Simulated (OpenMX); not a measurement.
System: Ag₂Pt₃ (slab).

```cif
data_structure
_symmetry_space_group_name_H-M 'P 1'
_symmetry_Int_Tables_number 1
_cell_length_a 2.7830
_cell_length_b 2.7830
_cell_length_c 24.5902
_cell_angle_alpha 90.000
_cell_angle_beta 90.000
_cell_angle_gamma 120.000
_cell_volume 164.94
loop_
_atom_site_label
_atom_site_type_symbol
_atom_site_fract_x
_atom_site_fract_y
_atom_site_fract_z
_atom_site_occupancy
Pt1 Pt 0.66667 0.33333 0.30500 1
Ag1 Ag 0.00000 0.00000 0.40250 1
Pt2 Pt 0.66667 0.33333 0.50000 1
Ag2 Ag 0.00000 0.00000 0.59750 1
Pt3 Pt 0.66667 0.33333 0.69500 1
```

Level of theory: Kohn-Sham DFT of a periodic cell, PBE, OpenMX 2013 PBE set in OpenMX 3.8.5.

Predict the valence pseudo-density between the atoms.

Ag–Pt (2.89 Å): ρ is about 0.26 e/Å³ halfway.

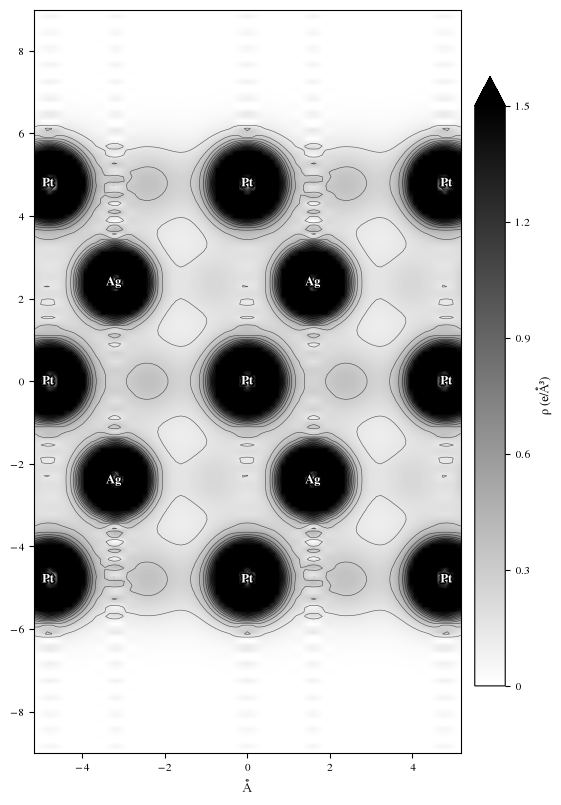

Computed valence pseudo-density on the (110) plane of the calculation cell, a cut from vacuum to vacuum. 

Core electrons are replaced by pseudopotentials, and the valence fields are smoothed inside the atomic spheres.

Cost: the PBE single point behind this (5 atoms in its input) took 11 min of wall time on one thread of AMD EPYC 7R43 (Zen 3). Command: `openmx Ag2Pt3.dat -nt 1 > Ag2Pt3.std`. The host was shared with other jobs.
